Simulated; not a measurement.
# Dopants and impurities in La₂O₃

Foreign atoms in La₂O₃ (P3̄m1): C on a La site (C_La); Si on a La site (Si_La); Na on a La site (Na_La); B on a La site (B_La); Sn on a La site (Sn_La); Sc on a La site (Sc_La). All were run with PBEsol. Each line is the lowest formation energy of one defect, its slope the charge, its dots the transition levels. Chemical potentials are those of the pure elements.

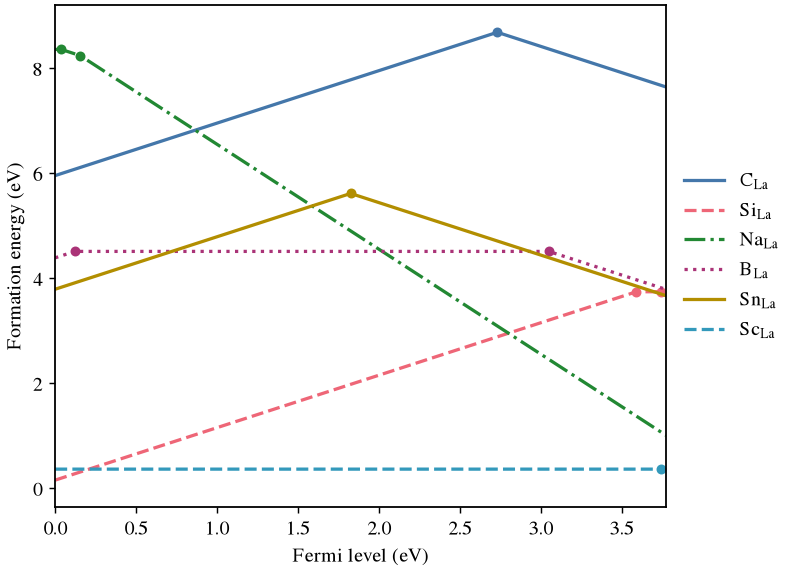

Na_La is an acceptor with its level in the gap, 0.04 eV above the valence edge. C_La and Sn_La can act either way, depending on the Fermi level.

```
defect  charge states  transition levels above the valence edge (eV)
  C_La       +1 to −1                                  +1/−1 at 2.73
 Si_La       +1 to −1                  +1/0 at 3.59 and 0/−1 at 3.74
 Na_La        0 to −2                 0/−1 at 0.04 and −1/−2 at 0.15
  B_La       +1 to −1                  +1/0 at 0.12 and 0/−1 at 3.05
 Sn_La       +1 to −1                                  +1/−1 at 1.82
 Sc_La        0 to −1                                   0/−1 at 3.74
```

Charged states carry finite-size corrections of up to 0.72 eV. Levels within about 0.2 eV of a band edge can't be told from shallow ones in a cell of 90 atoms. PBEsol gives a gap of 3.77 eV, probably less than the measured one, and it can misplace deep levels by an eV or more. Compounds of the foreign elements can set lower chemical potentials, which raises each defect's energy by an amount of its own and leaves its levels alone; so compare slopes and levels rather than heights.

Unless a measurement is named, the values are calculated.

Measured cost of this study's runs, whether or not they are used above, on shared hosts:

| run | level | formula | atoms | charge | k-mesh | cutoff | hardware | runs | wall time |
| --- | --- | --- | --- | --- | --- | --- | --- | --- | --- |
| relaxation of atoms | PBEsol | La35CO54; La2O3 | various | -1 to +1 | 1×1×1 | 420 eV | 4 threads of AMD EPYC 9R14 (Zen 4) | 3 | 30 s to 8.4 min each |
| relaxation of atoms | PBEsol, spin-polarised | La35CO54 | 90 | 0 to +1 | 1×1×1 | 420 eV | 4 threads of AMD EPYC 9R14 (Zen 4) | 2 | 15 to 30 min each |
| SCF and bands | PBEsol | La2O3 | 5 | 0 | 8×8×5 | 420 eV | 4 threads of AMD EPYC 9R14 (Zen 4) | 2 | 3 to 3.2 s each |
| SCF, from a saved state | PBEsol | La35CO54 | 90 | -1 to +1 | 2×2×2 | 420 eV | 4 threads of AMD EPYC 9R14 (Zen 4) | 2 | 3.4 to 3.6 min each |
| SCF, from a saved state | PBEsol, spin-polarised | La35CO54 | 90 | 0 | 2×2×2 | 420 eV | 4 threads of AMD EPYC 9R14 (Zen 4) | 3 | 9.1 to 9.7 min each |
| SCF and fields at the nuclei, from a saved state | PBEsol, spin-polarised | La35CO54 | 90 | 0 to +1 | 2×2×2 | 420 eV | 4 threads of AMD EPYC 9R14 (Zen 4) | 2 | 6.5 to 8 min each |
| SCF | PBEsol | La2O3 | 90 | 0 | 2×2×2 | 420 eV | 4 threads of AMD EPYC 9R14 (Zen 4) | 1 | 65 s |
| place-levels (post-processing) | PBEsol | La35CO54 | 90 | 0 | – | – | 4 threads of AMD EPYC 9R14 (Zen 4) | 1 | 0.56 s |
| relaxation of atoms | PBEsol | La35SiO54; La2O3; La35BO54 | 90 | -1 to +1 | 1×1×1 | 420 eV | 4 threads of Arm Neoverse V1 | 5 | 55 s to 12 min each |
| relaxation of atoms | PBEsol, spin-polarised | La35SiO54; La35BO54 | 90 | -1 to +1 | 1×1×1 | 420 eV | 4 threads of Arm Neoverse V1 | 3 | 29 to 43 min each |
| SCF and bands | PBEsol | La2O3 | 5 | 0 | 8×8×5 | 420 eV | 4 threads of Arm Neoverse V1 | 4 | 4.8 to 5.1 s each |
| SCF, from a saved state | PBEsol | La35SiO54; La35BO54 | 90 | -1 to +1 | 2×2×2 | 420 eV | 4 threads of Arm Neoverse V1 | 5 | 6 to 7.2 min each |
| SCF, from a saved state | PBEsol, spin-polarised | La35SiO54 | 90 | 0 | 2×2×2 | 420 eV | 4 threads of Arm Neoverse V1 | 2 | 15 to 20 min each |
| SCF and fields at the nuclei, from a saved state | PBEsol, spin-polarised | La35SiO54; La35BO54 | 90 | -1 to +1 | 2×2×2 | 420 eV | 4 threads of Arm Neoverse V1 | 3 | 12 to 17 min each |
| SCF | PBEsol | La2O3 | 90 | 0 | 2×2×2 | 420 eV | 4 threads of Arm Neoverse V1 | 2 | 2.2 min each |
| place-levels (post-processing) | PBEsol | La35SiO54; La35BO54 | 90 | 0 | – | – | 4 threads of Arm Neoverse V1 | 2 | 0.45 to 0.47 s each |
| relaxation of atoms | PBEsol | various | various | -2 to +1 | 1×1×1 | 420 eV | 4 threads of Arm Neoverse V2 | 8 | 44 s to 8.6 min each |
| relaxation of atoms | PBEsol, spin-polarised | NaLa35O54; La35SnO54; La35ScO54 | 90 | -1 to 0 | 1×1×1 | 420 eV | 4 threads of Arm Neoverse V2 | 4 | 11 to 24 min each |
| SCF and bands | PBEsol | La2O3 | 5 | 0 | 8×8×5 | 420 eV | 4 threads of Arm Neoverse V2 | 6 | 3.9 to 4.5 s each |
| SCF, from a saved state | PBEsol | NaLa35O54; La35SnO54; La35ScO54 | 90 | -2 to +1 | 2×2×2 | 420 eV | 4 threads of Arm Neoverse V2 | 8 | 4.2 to 6.6 min each |
| SCF and fields at the nuclei, from a saved state | PBEsol, spin-polarised | NaLa35O54; La35SnO54; La35ScO54 | 90 | -1 to 0 | 2×2×2 | 420 eV | 4 threads of Arm Neoverse V2 | 4 | 11 to 19 min each |
| SCF | PBEsol | La2O3 | 90 | 0 | 2×2×2 | 420 eV | 4 threads of Arm Neoverse V2 | 3 | 1.7 to 1.9 min each |
| place-levels (post-processing) | PBEsol | NaLa35O54; La35SnO54; La35ScO54 | 90 | 0 | – | – | 4 threads of Arm Neoverse V2 | 3 | 0.24 to 0.44 s each |
| SCF, from a saved state | PBEsol, spin-polarised | La35SnO54 | 90 | 0 | 2×2×2 | 420 eV | 4 threads of Arm Neoverse V2 | 2 | 13 to 14 min each |

Each time is that of one step. Some steps read the files of earlier runs, which need not all be listed here.
